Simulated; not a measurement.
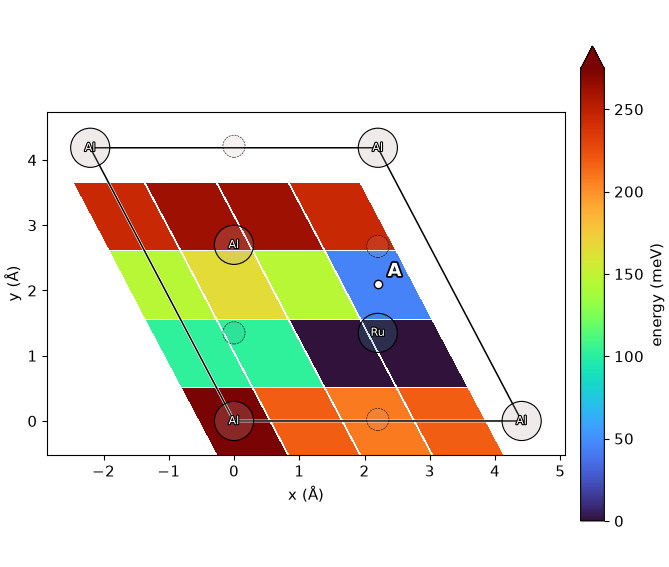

Si on an Al₂Ru(110) slab cut from the I4/mmm phase, its upper half relaxed before the scan (9 atoms of substrate and one adsorbate in a 1 × 1 cell). Si is moved over the surface cell at a fixed height above a rigid substrate; the origin of the map has the adsorbate above Al7; the height is held at 3.10 Å. Places are given modulo a cell vector. The map is drawn in real space over the plane of the surface. The grid has 4 × 4 points; 10 points were computed and 6 follow by symmetry. All energies are given in meV relative to the lowest grid point. The runs have no spin polarisation, so an open-shell adsorbate far from the surface lies too high. With one adsorbate in each 1 × 1 cell, its nearest image is 4.4 Å away, so neighbouring adsorbates interact. At a fixed height the lowest place need not be the adsorption site. Method: DFT PBE+D3(BJ), scalar-relativistic, plane waves, PAW. Settings: cutoff 420 eV, k-mesh 7×7×1, gaussian smearing 0.1 eV, no spin polarisation.

Drawn: one coloured cell a grid point, labelled circles for the atoms of the top layer and small ones for the second layer, the outline of one cell of the plane, one colour for all values above the top of the scale, the point A.

**Is A at rest? If not, where is it pushed?**

A, at (3/4, 2/4) of the cell vectors, is not a stationary point. The computed force is 0.27 eV/Å in the plane, pointing down in the picture (components 0.00 and −0.27 eV/Å).

PAW datasets: the set soft_1.

The run behind this (10 atoms in its input) needed 9.5 min of wall time on one thread of Intel Xeon 6975P-C (Granite Rapids). Launch command: `dft run input.yaml --threads 1 --pin off --max-ram 3072MiB --backend cpu --events-out ev --progress --plain --runs-dir out`. The host was shared, so the time is rough. The program was a development build.
